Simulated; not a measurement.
The system is NaMgMn2O4, space group P-1.

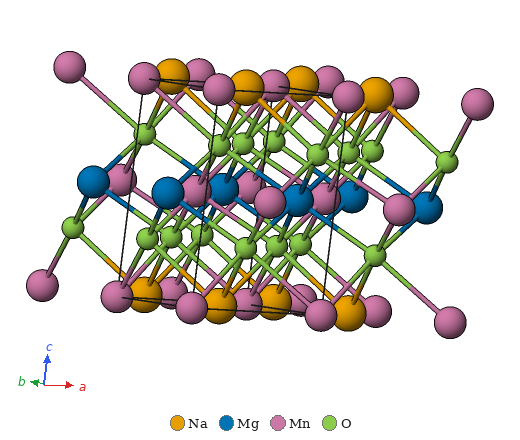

The structure (sodium orange, magnesium blue, manganese pink, oxygen green). Bonds to atoms that aren't drawn are left out. 2×2×1 cells are drawn. Some periodic images of atoms are drawn too.

The structure is triclinic, space group P-1 (No. 2). The conventional cell has a = 3.152 Å, b = 5.307 Å, c = 5.418 Å, α = 107.30°, β = 91.87°, γ = 92.43°. Nearest to Na lie 6 O at 2.32 to 2.37 Å. Mg has 6 O at 2.12 to 2.27 Å nearest. Nearest to Mn lie 6 O at 2.21 to 2.36 Å. Nearest to Mn lie 6 O at 1.97 to 2.31 Å. Nearest to O lie 3 Mn at 2.00 to 2.36 Å and 2 Mg at 2.13 to 2.27 Å and 1 Na at 2.32 Å. Nearest to O lie 3 Mn at 1.97 to 2.31 Å and 1 Mg at 2.12 Å and 2 Na at 2.33 to 2.37 Å. Farther neighbours and most contacts between anions are not listed.

```cif
data_structure
_symmetry_space_group_name_H-M 'P 1'
_symmetry_Int_Tables_number 1
_cell_length_a 3.1522
_cell_length_b 5.3070
_cell_length_c 5.4179
_cell_angle_alpha 107.305
_cell_angle_beta 91.868
_cell_angle_gamma 92.428
_cell_volume 86.36
loop_
_atom_site_label
_atom_site_type_symbol
_atom_site_fract_x
_atom_site_fract_y
_atom_site_fract_z
_atom_site_occupancy
Na1 Na 0.50000 0.50000 0.00000 1
Mg2 Mg 0.00000 0.50000 0.50000 1
Mn3 Mn 0.00000 0.00000 0.00000 1
Mn4 Mn 0.50000 0.00000 0.50000 1
O5 O 0.49942 0.24131 0.27797 1
O6 O 0.95596 0.23103 0.72132 1
O7 O 0.04404 0.76897 0.27868 1
O8 O 0.50058 0.75869 0.72203 1
```

Level of theory: PBE with U = 4 eV on Mn d; plane-wave spin-polarised DFT, collinear, default PAW files, self-consistent single point. Settings: cutoff 420 eV, 8×6×6 k-mesh, Fermi-Dirac occupations, smearing width 0.05 eV, initial order ferro ++, supercell matrix ([1, 0, 0], [0, 1, 0], [0, 0, 1]), start orbitals atoms, PAW set soft 2, starting moments 0 0 4.5 4.5 0 0 0 0 μB. The run is spin-polarised. Functional: PBE with U = 4 eV on Mn d. The cell is a computed entry of a database, at its computed volume; whether it is the phase that this substance takes at low temperature was not checked, so the results belong to this structure alone.

In doubt: warnings of the run leave room for a lower electronic state, so energies may not be the lowest and differences between runs may mislead.

Question: Give the site moment at this level of theory.

The site moments add up to 7.84 μB, near the cell's 9.00 μB; the rest lies between the atoms. Symmetry leaves 6 kinds of site among the 8 atoms, and equivalent atoms carry values of equal size. Of the site moment by atom, the largest in size is 4.26 μB, on Mn3.

Site moment by atom:

```
atom  site moment (μB)
 Na1              0.00
 Mg2              0.01
 Mn3              4.26
 Mn4              3.43
  O5              0.03
  O6              0.04
  O7              0.04
  O8              0.03
```

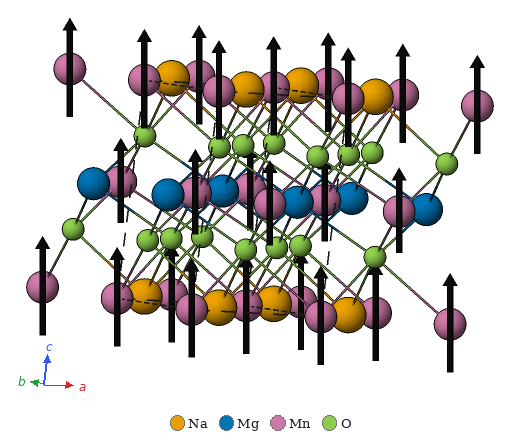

Site moment as arrows, the longest 4.26 μB. Up and down stand for the sign. Arrows give size and sign along the axis of quantisation, drawn up and down the page.

Measured cost: 28 s on 4 threads of Arm Neoverse V2, shared host (SCF, PBE+U, spin-polarised, NaMgMn2O4, 8 atoms, k-mesh 8×6×6, cutoff 420 eV).

[Logs and program files are shortened in this print: banners, set-up blocks, solver, clock and traceback lines can be left out without a mark of their own.]

[Logs are printed without paths, hosts, clocks, repeated set-up lines and the standing remarks that a program may print on its own settings, such as how far it seeks lower states.]

[Hosts, paths, dates, database ids (printed as entryN), source tags and the programs' standing remarks are cut or masked in the printed files.]

[Where a cell is said to come from a database of computed structures, the database is the Materials Project.]
